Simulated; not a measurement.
# Relaxation around Se on the O site in MgO

Se on the O site in MgO, a crystal with space group Fm3̄m: neutral, in a supercell of 54 atoms. The atoms were relaxed with r²SCAN.

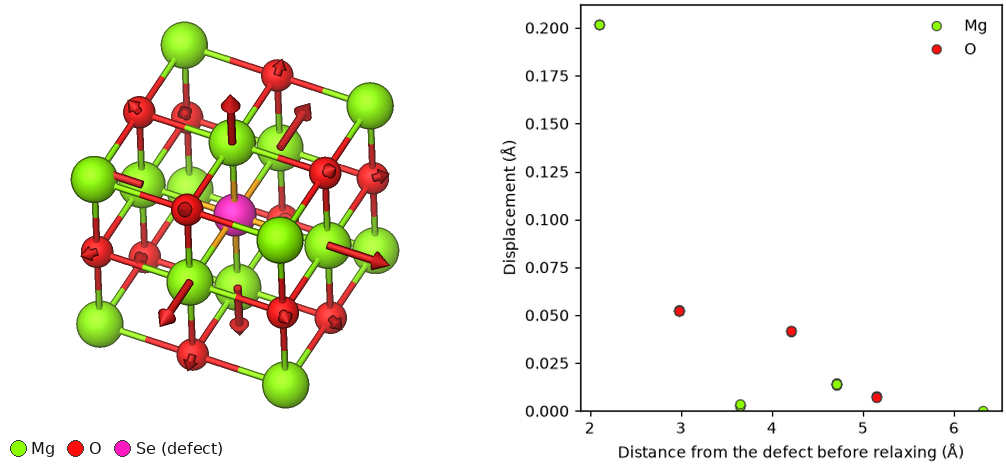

Left: the surroundings of the defect before relaxing, with arrows 7 times as long as the displacements. Right: how far each other atom moves.

The nearest neighbours of the Se atom are six Mg. Their distance from it grows from 2.10 to 2.31 Å on average. The largest displacement of another atom is 0.20 Å; beyond 4.5 Å, half the shortest distance between a defect and its periodic image, no atom moves by more than 0.02 Å.

Run time: 70 s on 4 threads of Arm Neoverse V1, shared host (relaxation of atoms, r2SCAN, Mg27SeO26, 54 atoms, k-mesh 1×1×1, cutoff 500 eV).
